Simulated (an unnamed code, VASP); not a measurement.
## ZrO2 in two plane-wave programs

Aim: how closely do two programs agree when they are given the same cell, functional and k mesh?

Program: the unnamed code. Level of theory: plane waves, with VASP 6.6.1 beside it; single point at PBEsol and single point at LDA. Results are calculated unless marked as measured.

## Step 1: The structure

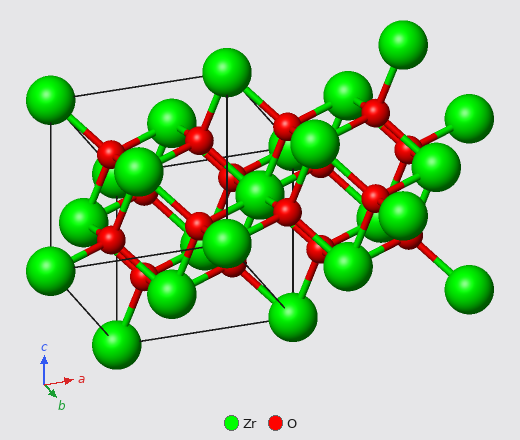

Start, viewed from a free direction; zirconium green, oxygen red. 2×1×1 cells are drawn. This picture shows the conventional cell, with its axes. Some periodic images of atoms are drawn too.

Structure file:

```cif
data_structure
_symmetry_space_group_name_H-M 'Fm-3m'
_symmetry_Int_Tables_number 225
_cell_length_a 5.1433
_cell_length_b 5.1433
_cell_length_c 5.1433
_cell_angle_alpha 90.000
_cell_angle_beta 90.000
_cell_angle_gamma 90.000
_cell_volume 136.06
loop_
_atom_site_label
_atom_site_type_symbol
_atom_site_symmetry_multiplicity
_atom_site_Wyckoff_symbol
_atom_site_fract_x
_atom_site_fract_y
_atom_site_fract_z
_atom_site_occupancy
Zr1 Zr 4 a 0.00000 0.00000 0.00000 1
O1 O 8 c 0.25000 0.75000 0.75000 1
```

## Step 2: unnamed code: single point, PBEsol

The unnamed code runs on its default PAW (the set named soft_2) files.

With cell and atoms fixed, the geometry can't cause a difference; cores, projectors, grids and the points listed under the comparison can.

input.yaml reads:

```yaml
crystal:
  lattice:
    - [0.0, 2.571675, 2.571675]
    - [2.571675, 0.0, 2.571675]
    - [2.571675, 2.571675, 0.0]
  atoms:
    - { symbol: Zr, position: [0.0, 0.0, 0.0] }
    - { symbol: O, position: [0.25, 0.25, 0.25] }
    - { symbol: O, position: [0.75, 0.75, 0.75] }
hamiltonian:
  xc: pbesol
  pseudopotentials: { kind: paw }
kpoints:
  mp_grid: { grid: [8, 8, 8] }
scf:
  occupations: { method: gaussian, width: 0.05 }
  n_extra_bands: 4
output:
  forces: true
  stress: true
  eigenvalues: true
```

Command:

```console
> dft run input.yaml --threads 2 --pin off --max-ram 4608MiB --backend cpu --events-out ev --progress --plain --runs-dir out
```

Numbers of over 12 decimals in the logs are rounded to 6 here.

What it wrote:

```text
scf.n_extra_bands = 4 over 12 filled bands (N_el = 24.0): the run solves 16 bands
Engine: dft, aarch64-unknown-linux-gnu
Pseudopotentials: kind: paw
Pseudopotential: Zr, paw, valence charge 12, recommended cutoff 420 eV (normal), Zr.paw
Pseudopotential: O, paw, valence charge 6, recommended cutoff 420 eV (normal), O.paw
Functional definition: PBEsol
  exchange = pbesol_x
  correlation = pbesol_c
Crystal: 3 atoms, lattice volume = 34.016 Å³
Basis set: ecut = 420 eV, 645 PW (Γ), exchange–correlation on 50×50×50 points (8 copies of the dense FFT grid, shifted against one another)
Bands: 16, of which v1, the nominal top of the filled ones, is band 12 counted from 1 (11 counted from 0)
Symmetry: 48 space group operations
Space group: Fm-3m (ITA 225), of the structure as read, at distance tolerance 3.2e-5 Å
k-points: 29 of 512
Non-local potential: Zr, projectors of the file, l = 0: 3, l = 1: 2, l = 2: 2, l = 3: 2
Non-local potential: O, projectors of the file, l = 0: 2, l = 1: 2, l = 2: 1
PAW form: soft (Blöchl's): semilocal exchange-correlation on the pseudo side does not see the compensation charge
PAW frozen core: Zr, regenerated for the run's functional, and the local potential with it (the file was generated under x = pbe(κ = 0.804, μ = 0.219515), c = pbe(β = 0.066725))
PAW frozen core: O, regenerated for the run's functional, and the local potential with it (the file was generated under x = pbe(κ = 0.804, μ = 0.219515), c = pbe(β = 0.066725))
PAW one-centre angular grid: Zr, 590 points (default); XC on 64 Gauss nodes
PAW one-centre angular grid: O, 110 points (default); XC on 64 Gauss nodes
Initial density: superposition of atomic densities (neutral atoms: chi_scale 0, normalization atom), corrected by the library's trained network
Initial wavefunctions: pseudopotential atomic-orbital guess
Functional: x = pbesol(κ = 0.804, μ = 0.123457), c = pbesol(β = 0.046)
SCF iter   1: F=—  HF=-5255.592710 eV  |F-HF|=—  |Δ(HF+E_count)|=         —  Δρ=1.64e-2  dr2=7.47e-2  ethr=1.77e-3  ⟨swp⟩=5.4  Hψ=2118  notcnv=0
preconditioner: auto → none  [insulator: Δε(μ)=3.001 eV  Ē_g=16.891 eV  σ=0.050 eV  W_gap=1.00  n_scr=14 (ndim 8)  ℏωp=29.9 eV  f_vac=0.027  D(μ)=0.00/eV (n_scr^D=0)  ε∞_Penn≈4.1]
SCF iter   2: F=—  HF=-5255.585178 eV  |F-HF|=—  |Δ(HF+E_count)|=   7.53e-3  Δρ=1.19e-2  dr2=4.30e-2  ethr=3.11e-4  ⟨swp⟩=2.0  Hψ=1026  notcnv=0
SCF iter   3: F=—  HF=-5255.574261 eV  |F-HF|=—  |Δ(HF+E_count)|=   1.09e-2  Δρ=1.37e-3  dr2=4.58e-4  ethr=1.79e-4  ⟨swp⟩=2.0  Hψ=753  notcnv=0
SCF iter   4: F=—  HF=-5255.574195 eV  |F-HF|=—  |Δ(HF+E_count)|=   6.58e-5  Δρ=3.67e-4  dr2=1.84e-5  ethr=1.91e-6  ⟨swp⟩=2.0  Hψ=753  notcnv=0
SCF iter   5: F=—  HF=-5255.574230 eV  |F-HF|=—  |Δ(HF+E_count)|=   3.51e-5  Δρ=5.57e-5  dr2=7.58e-7  ethr=7.65e-8  ⟨swp⟩=2.4  Hψ=701  notcnv=0
SCF iter   6: F=-5255.574230 eV  HF=-5255.574230 eV  |F-HF|=6.95e-10  |Δ(HF+E_count)|=   9.78e-8  Δρ=7.22e-6  dr2=8.35e-9  ethr=4.17e-10  ⟨swp⟩=5.7  Hψ=2156  notcnv=0
SCF 1 converged in 6 iterations: F = -5255.574230 eV  dr2 = 8.35e-9
  greatest PAW one-centre occupation: 0.996 electrons in one spin orbital (limit 2), on the Zr atom at site 0 (counted from 0), in its partial waves of l = 0
SCF converged after 6 iterations
Free energy (F): -5255.574230 eV
Harris-Foulkes:  -5255.574230 eV  (|F-HF|=6.95e-10)
Internal energy: -5255.574230 eV  (E = F + TS)
E sigma→0 (E₀):  -5255.574230 eV
Fermi energy:    13.114101 eV
--- Per-component energies (eV) ---
  E_band       = -75.315102
  E_kinetic    = 682.928526
  E_local      = -1162.109991  (includes V_loc(G=0)·N_el)
  E_nonlocal   = 173.277360
  E_hartree    = 380.376084
  E_xc         = -307.798965
  E_vxc        = -379.479567  (∫ρ·V_xc dr)
  E_paw        = -3203.059726  (= ΣΔE_a)
  E_vpaw       = -150.687348  (= ΣTr[D̂ρ^β])
  E_aug_tail   = 0.004975  (compensation charges beyond the density's cutoff)
  E_ewald      = -1819.428788
  E_core_change = 0.236296  (= ΣΔE_core)
  E_smearing   = -0.000000  (= −TS)
  E_closure    = -0.000000  (closes the sum)
  Σ components = -5255.574230   (vs F -5255.574230, Δ=0.00e0)
--- Forces (eV/Å), atoms counted from 1 ---
  atom   1  Zr    -0.00000000     0.00000000     0.00000000
  atom   2  O     -0.00000000     0.00000000    -0.00000000
  atom   3  O     -0.00000000    -0.00000000    -0.00000000
  max |Σ_I F_I| component: 6.94e-18 eV/Å
--- Stress (GPa, compression-positive) ---
      -10.763506       0.000000      -0.000000
        0.000000     -10.763506      -0.000000
       -0.000000      -0.000000     -10.763506
  P = ⅓ Tr σ = -10.7635 GPa (-107.635 kbar)
--- Band table (eV; the first three rows and the last of 29) ---
  k-point 0: bands = [... 8 lower, 6.4078, 10.9812, 10.9812, 10.9812, 14.7158, 14.7158, 17.6512, 20.5346]
  k-point 1: bands = [... 8 lower, 6.8071, 10.6066, 10.7066, 10.7066, 14.9918, 14.9918, 18.1353, 20.0278]
  k-point 2: bands = [... 8 lower, 7.7526, 9.8682, 10.2232, 10.2232, 15.3861, 15.3861, 18.0222, 19.9090]
  k-point 28: bands = [... 8 lower, 9.1606, 9.1606, 10.1604, 11.3162, 15.7559, 15.8889, 17.5243, 17.5243]
```

Elapsed: 1.2 s, on 2 threads of Arm Neoverse N1, shared host; peak memory 0.27 GiB.

In the SCF lines HF is the Harris–Foulkes energy and dr2 the Hartree energy of the density residual, in eV; the loop may stop once dr2 is under the threshold and the program's other checks hold. Hψ counts applications of the Hamiltonian.

The run ends at a pressure of -10.76 GPa.

## Step 3: VASP: single point, PBEsol

The same cell, functional, mesh and smearing now go to VASP, with its own data sets and cutoff.

Lines of VASP's logs that name or quote its potential files are left out.

INCAR reads:

```
SYSTEM = ZrO2
PREC = Accurate
ENCUT = 520
EDIFF = 1E-05
NELM = 100
ISMEAR = 0
SIGMA = 0.05
LREAL = .FALSE.
ALGO = Normal
GGA = PS
NBANDS = 18
LASPH = .TRUE.
LORBIT = 11
LWAVE = .FALSE.
LCHARG = .FALSE.
KPAR = 4
```

POSCAR reads:

```
ZrO2
1.0
    0.0000000000      2.5716750000      2.5716750000
    2.5716750000      0.0000000000      2.5716750000
    2.5716750000      2.5716750000      0.0000000000
Zr O
1 2
Direct
    0.0000000000      0.0000000000      0.0000000000
    0.2500000000      0.2500000000      0.2500000000
    0.7500000000      0.7500000000      0.7500000000
```

KPOINTS reads:

```
Automatic mesh
0
Gamma
8 8 8
0 0 0
```

The projector-augmented-wave data sets are Zr_sv and O (PBE family, release 64).

Command:

```console
> mpirun -np 4 vasp_std
```

What it wrote:

```text
[banner, memory and clock lines left out]
running    4 mpi-ranks, on    1 nodes
 distrk:  each k-point on    1 cores,    4 groups
 distr:  one band on    1 cores,    1 groups

 POSCAR found type information on POSCAR ZrO
 POSCAR found :  2 types and       3 ions
|                                                                             |
|               ----> ADVICE to this user running VASP <----                  |
|                                                                             |
|     You enforced a specific xc type in the INCAR file but a different       |
|     [... a line on the potential file left out ...]
|     I HOPE YOU KNOW WHAT YOU ARE DOING!                                     |
|                                                                             |

 LDA part: xc-table for (Slater+PW92), standard interpolation
 POSCAR, INCAR and KPOINTS ok, starting setup
 FFT: planning ... GRIDC
 FFT: planning ... GRID_SOFT
 FFT: planning ... GRID
 WAVECAR not read
 entering main loop
       N       E                     dE             d eps       ncg     rms          rms(c)
DAV:   1     0.184218008296E+03    0.18422E+03   -0.14250E+04  1044   0.135E+03
DAV:   2    -0.270935570986E+02   -0.21131E+03   -0.20577E+03  1378   0.359E+02
DAV:   3    -0.356152248741E+02   -0.85217E+01   -0.84876E+01  1452   0.688E+01
DAV:   4    -0.358081192168E+02   -0.19289E+00   -0.19270E+00  1382   0.881E+00
DAV:   5    -0.358125474148E+02   -0.44282E-02   -0.44278E-02  1330   0.115E+00    0.230E+01
DAV:   6    -0.300324021692E+02    0.57801E+01   -0.23954E+01  1090   0.393E+01    0.846E+00
DAV:   7    -0.299323300385E+02    0.10007E+00   -0.13223E+00  1398   0.831E+00    0.639E+00
DAV:   8    -0.298783427696E+02    0.53987E-01   -0.23235E-01  1082   0.459E+00    0.739E-01
DAV:   9    -0.298762268093E+02    0.21160E-02   -0.20089E-02  1340   0.110E+00    0.446E-01
DAV:  10    -0.298769996489E+02   -0.77284E-03   -0.39584E-03  1108   0.647E-01    0.177E-01
DAV:  11    -0.298770317448E+02   -0.32096E-04   -0.12606E-03  1068   0.330E-01    0.161E-01
DAV:  12    -0.298769429271E+02    0.88818E-04   -0.32089E-04  1124   0.160E-01    0.689E-03
DAV:  13    -0.298769432945E+02   -0.36740E-06   -0.40654E-06   690   0.197E-02
   1 F= -.29876943E+02 E0= -.29876943E+02  d E =-.356442E-21
```

OUTCAR, selected parts (step 3):

```text
ion  position               nearest neighbor table
   1  0.000  0.000  0.000-   3 2.23   3 2.23   3 2.23   2 2.23   3 2.23   2 2.23   2 2.23   2 2.23

  LATTYP: Found a face centered cubic cell.
 ALAT       =     5.1433500000

 Subroutine GETGRP returns: Found 48 space group operations
 (whereof 48 operations were pure point group operations)

The static configuration has the point symmetry O_h .

 Found     29 irreducible k-points:

   k-points           NKPTS =     29   k-points in BZ     NKDIM =     29   number of bands    NBANDS=     18

   dimension x,y,z NGX =    28 NGY =   28 NGZ =   28
   dimension x,y,z NGXF=    56 NGYF=   56 NGZF=   56

   ENCUT  =  520.0 eV  38.22 Ry    6.18 a.u.   6.76  6.76  6.76*2*pi/ulx,y,z

   NELECT =      24.0000    total number of electrons

 k-points in reciprocal lattice and weights: Automatic mesh
   0.00000000  0.00000000  0.00000000       0.002
   0.12500000  0.00000000  0.00000000       0.016
   0.25000000  0.00000000  0.00000000       0.016
   0.37500000  0.00000000  0.00000000       0.016
   0.50000000  0.00000000  0.00000000       0.008
   0.12500000  0.12500000  0.00000000       0.012
   0.25000000  0.12500000  0.00000000       0.047
   0.37500000  0.12500000  0.00000000       0.047
   0.50000000  0.12500000  0.00000000       0.047
[...]
-0.37500000  0.50000000  0.12500000       0.023
  -0.25000000  0.50000000  0.25000000       0.012

 average (electrostatic) potential at core
       1 -76.1707       2 -66.8732       3 -66.8732

 E-fermi :   7.0572

 k-point     1 :       0.0000    0.0000    0.0000
  band No.  band energies     occupation
    ...
      8       1.6325      2.00000
      9       1.6325      2.00000
     10       6.2094      2.00000
     11       6.2094      2.00000
     12       6.2094      2.00000
     13       9.9375      0.00000
     14       9.9375      0.00000
     15      12.8807      0.00000
     16      15.7682      0.00000
     17      15.7682      0.00000
    ...

 k-point     2 :       0.1250    0.0000    0.0000
  band No.  band energies     occupation
    ...
      8       1.7783      2.00000
      9       2.0330      2.00000
     10       5.8345      2.00000
     11       5.9337      2.00000
     12       5.9337      2.00000
     13      10.2151      0.00000
     14      10.2151      0.00000
     15      13.3638      0.00000
     16      15.2611      0.00000
     17      15.5502      0.00000
    ...

 k-point     3 :       0.2500    0.0000    0.0000
  band No.  band energies     occupation
    ...
      8       2.1364      2.00000
      9       2.9786      2.00000
     10       5.0961      2.00000
     11       5.4491      2.00000
     12       5.4491      2.00000
     13      10.6117      0.00000
     14      10.6117      0.00000
     15      13.2487      0.00000
     16      15.1413      0.00000
     17      15.1413      0.00000
    ...

  Total       -2.2015500     -2.2015500     -2.2015500      0.0000000      0.0000000     -0.0000000
  in kB     -103.6957325   -103.6957325   -103.6957325      0.0000000      0.0000000     -0.0000000
  external PRESSURE =    -103.6957325 kB  Pullay stress =       0.0000000 kB

  energy-cutoff  :      520.00
  volume of cell :       34.02
      direct lattice vectors                 reciprocal lattice vectors
     0.000000000  2.571675000  2.571675000    -0.194425812  0.194425812  0.194425812
     2.571675000  0.000000000  2.571675000     0.194425812 -0.194425812  0.194425812
     2.571675000  2.571675000  0.000000000     0.194425812  0.194425812 -0.194425812

 POSITION                                       TOTAL-FORCE (eV/Angst)
 -----------------------------------------------------------------------------------
      0.00000      0.00000      0.00000         0.000000      0.000000     -0.000000
      1.28584      1.28584      1.28584        -0.000000     -0.000000      0.000000
      3.85751      3.85751      3.85751         0.000000      0.000000     -0.000000
 -----------------------------------------------------------------------------------
    total drift:                                0.000000      0.000000      0.000000

  FREE ENERGIE OF THE ION-ELECTRON SYSTEM (eV)
  ---------------------------------------------------
  free  energy   TOTEN  =       -29.8769432945 eV

  energy  without entropy=      -29.8769432945  energy(sigma->0) =      -29.87694329

 total charge
# of ion       s       p       d       tot
------------------------------------------
    1        2.166   6.040   1.281   9.486
    2        1.557   3.498   0.000   5.056
    3        1.557   3.498   0.000   5.056
--------------------------------------------------
tot          5.280  13.037   1.281  19.598

[... 3 further parts left out ...]
```

The run ends at a pressure of -10.37 GPa.

## Step 4: Differences

Known differences besides the PAW data sets themselves: the cutoff is 420 eV in the unnamed code and 520 eV in VASP; the unnamed code makes its cores anew for this functional, VASP keeps those of its PBE data sets. Total energies have different zeros and are not compared.

The two programs side by side:

```csv
quantity,unnamed code,VASP,difference
pressure (GPa),-10.76,-10.37,-0.39
gap on the k mesh (eV),3.204,3.199,+0.005
```

The unnamed code's pressure holds a Pulay correction of 0.71 GPa; VASP's holds none.

## Step 5: VASP: single point, LDA

A single point gives forces, pressure and levels at one fixed geometry, so differences don't come from the geometry; what else differs is listed under the comparison. The cell compared in this pair holds 31.20 Å³, against 34.02 Å³ for the pair before.

The input asks for a relaxation, which ended at its first step since no free force or stress exceeded the threshold; so it serves as a single point.

INCAR reads:

```
SYSTEM = ZrO2
PREC = Accurate
ENCUT = 560
EDIFF = 1E-07
NELM = 100
ISMEAR = 0
SIGMA = 0.03
LREAL = .FALSE.
ALGO = Normal
GGA = CA
NBANDS = 18
LASPH = .TRUE.
LORBIT = 11
LWAVE = .FALSE.
LCHARG = .FALSE.
KPAR = 4
IBRION = 2
NSW = 50
ISIF = 4
EDIFFG = -0.003
```

POSCAR reads:

```
ZrO2
1.0
    0.0000000000      2.4985815601      2.4985815601
    2.4985815601      0.0000000000      2.4985815601
    2.4985815601      2.4985815601      0.0000000000
Zr O
1 2
Direct
    0.0000000000      0.0000000000      0.0000000000
    0.2500000000      0.2500000000      0.2500000000
    0.7500000000      0.7500000000      0.7500000000
```

KPOINTS is that of step 3.

PAW data sets: Zr_sv and O (LDA family, release 64).

Command:

```console
> mpirun -np 4 vasp_std
```

What it wrote:

```text
[banner, memory and clock lines left out]
running    4 mpi-ranks, on    1 nodes
[...]
LDA part: xc-table for (Slater(with rela. corr.)+CA(PZ))
 , standard interpolation
 POSCAR, INCAR and KPOINTS ok, starting setup
[...]
entering main loop
       N       E                     dE             d eps       ncg     rms          rms(c)
DAV:   1     0.189031608213E+03    0.18903E+03   -0.15243E+04  1044   0.147E+03
DAV:   2    -0.277097195009E+02   -0.21674E+03   -0.21082E+03  1266   0.369E+02
DAV:   3    -0.371520362305E+02   -0.94423E+01   -0.93988E+01  1402   0.738E+01
DAV:   4    -0.374445026965E+02   -0.29247E+00   -0.29220E+00  1402   0.985E+00
[...]
DAV:  12    -0.313561495138E+02    0.26195E-04   -0.10204E-04  1130   0.913E-02    0.835E-03
DAV:  13    -0.313561495159E+02   -0.21510E-08   -0.26923E-06  1304   0.155E-02    0.473E-03
DAV:  14    -0.313561494418E+02    0.74119E-07   -0.28110E-07  1130   0.408E-03
   1 F= -.31356149E+02 E0= -.31356149E+02  d E =-.313561E+02
[...]
reached required accuracy - stopping structural energy minimisation
```

Parts of OUTCAR (step 5):

```text
  Total        1.1065955      1.1065955      1.1065955      0.0000000      0.0000000     -0.0000000
  in kB       56.8314722     56.8314722     56.8314722      0.0000000      0.0000000     -0.0000000
  external PRESSURE =      56.8314722 kB  Pullay stress =       0.0000000 kB

 POSITION                                       TOTAL-FORCE (eV/Angst)
 -----------------------------------------------------------------------------------
      0.00000      0.00000      0.00000         0.000000      0.000000     -0.000000
      1.24929      1.24929      1.24929        -0.000000      0.000000     -0.000000
      3.74787      3.74787      3.74787         0.000000     -0.000000      0.000000
 -----------------------------------------------------------------------------------
    total drift:                                0.000000      0.000000      0.000000

  FREE ENERGIE OF THE ION-ELECTRON SYSTEM (eV)
  ---------------------------------------------------
  free  energy   TOTEN  =       -31.3561494418 eV

  energy  without entropy=      -31.3561494418  energy(sigma->0) =      -31.35614944

 reached required accuracy - stopping structural energy minimisation

[... 1 part as in an earlier step ...]

[... 2 further parts left out ...]
[key lines of the parts left out:]
E-fermi :   7.7726
```

## Step 6: unnamed code: single point, LDA

The same cell, functional (in two slightly different forms), mesh and smearing now go to the unnamed code, which takes its cutoff from its data sets.

The cell is a member of a volume series, scaled by 0.98 from a relaxed one, so a pressure remains.

input.yaml reads:

```yaml
crystal:
  lattice:
    - [0.0, 2.49858156, 2.49858156]
    - [2.49858156, 0.0, 2.49858156]
    - [2.49858156, 2.49858156, 0.0]
  atoms:
    - { symbol: Zr, position: [0.0, 0.0, 0.0] }
    - { symbol: O, position: [0.25, 0.25, 0.25] }
    - { symbol: O, position: [0.75, 0.75, 0.75] }
hamiltonian:
  xc: lda
  pseudopotentials: { kind: paw }
kpoints:
  mp_grid: { grid: [8, 8, 8] }
scf:
  occupations: { method: gaussian, width: 0.03 }
  n_extra_bands: 4
output:
  forces: true
  stress: true
  eigenvalues: true
```

Command:

```console
> dft run input.yaml --threads 2 --pin off --max-ram 4608MiB --backend cpu --events-out ev --progress --plain --runs-dir out
```

What it wrote:

```text
[...]
Crystal: 3 atoms, lattice volume = 31.197 Å³
Basis set: ecut = 420 eV, 609 PW (Γ)
Bands: 16, of which v1, the nominal top of the filled ones, is band 12 counted from 1 (11 counted from 0)
Symmetry: 48 space group operations
[...]
k-points: 29 of 512
[...]
--- Band table (eV; the first three rows and the last of 29) ---
  k-point 0: bands = [... 8 lower, 7.0992, 12.1461, 12.1461, 12.1461, 16.1012, 16.1012, 19.4977, 22.7829]
  k-point 1: bands = [... 8 lower, 7.5738, 11.7711, 11.8370, 11.8370, 16.4323, 16.4323, 19.9604, 22.1883]
  k-point 2: bands = [... 8 lower, 8.6661, 11.0232, 11.3161, 11.3161, 16.9020, 16.9020, 19.8175, 22.0412]
  k-point 28: bands = [... 8 lower, 10.2186, 10.2186, 11.2518, 12.4886, 17.2933, 17.4804, 19.5068, 19.5068]
[key lines of the parts left out:]
SCF converged after 6 iterations
Free energy (F): -5193.542441 eV
Fermi energy:    14.404996 eV
P = ⅓ Tr σ = 4.8920 GPa (48.920 kbar)
```

It took 1 s on 2 threads; peak memory 0.26 GiB.

The run ends at a pressure of 4.89 GPa.

(Continued in part 2 of 2.)

[Lines on the potential files, build, host, timing and source positions are cut from VASP's logs without a mark.]

[Logs are printed without paths, hosts, clocks, repeated set-up lines and the standing remarks that a program may print on its own settings, such as how far it seeks lower states.]

[Hosts, paths, dates, database ids (printed as entryN), source tags and the programs' standing remarks are cut or masked in the printed files.]
